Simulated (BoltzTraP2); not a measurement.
# ZnCdSe₂: the thermopower peaks and the band gap

ZnCdSe₂ in the trigonal space group R3m, a = 4.129 Å and c = 20.431 Å. Bands from the unnamed code with LDA, interpolated and summed by BoltzTraP2 with a constant relaxation time.

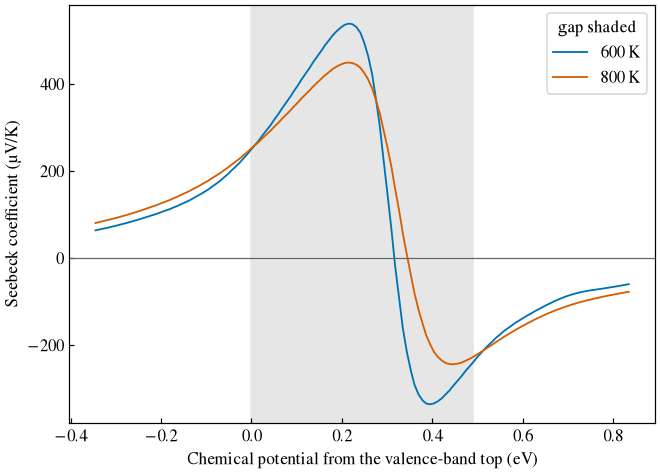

At 600 K S reaches 538 µV/K on the hole side of the gap and −336 µV/K on the electron side. It passes through zero at 0.32 eV, where the parts of holes and electrons cancel. The rule of Goldsmid and Sharp, E_g ≈ 2e|S|T at the largest |S|, gives 0.65 eV; the gap of these bands is 0.49 eV. The rule is rough where one side conducts better than the other, as here. LDA tends to make gaps too small, and the peaks with them. Spin–orbit coupling is left out; it would split the bands at the edges, which can change the curves for holes most. The run says nothing on whether this crystal structure is the stable one.

Values given without a source come from calculations.

Measured cost of this study's runs, whether or not they are used above (LDA, ZnCdSe2, 4 atoms), all on 2 threads of Intel Xeon Platinum 8259CL at 2.50GHz (Skylake/Cascade Lake), shared host:

| program | run | k-mesh | cutoff | dense mesh | wall time |
| --- | --- | --- | --- | --- | --- |
| unnamed code | SCF | 12×12×12 | 420 eV | – | 38 s |
| unnamed code | SCF, dense-mesh levels and bands, from a saved state | 12×12×12 | 420 eV | 18×18×18 | 86 s |
| BoltzTraP2 | BoltzTraP2 interpolation and integration | – | – | 18×18×18 | 13 s |
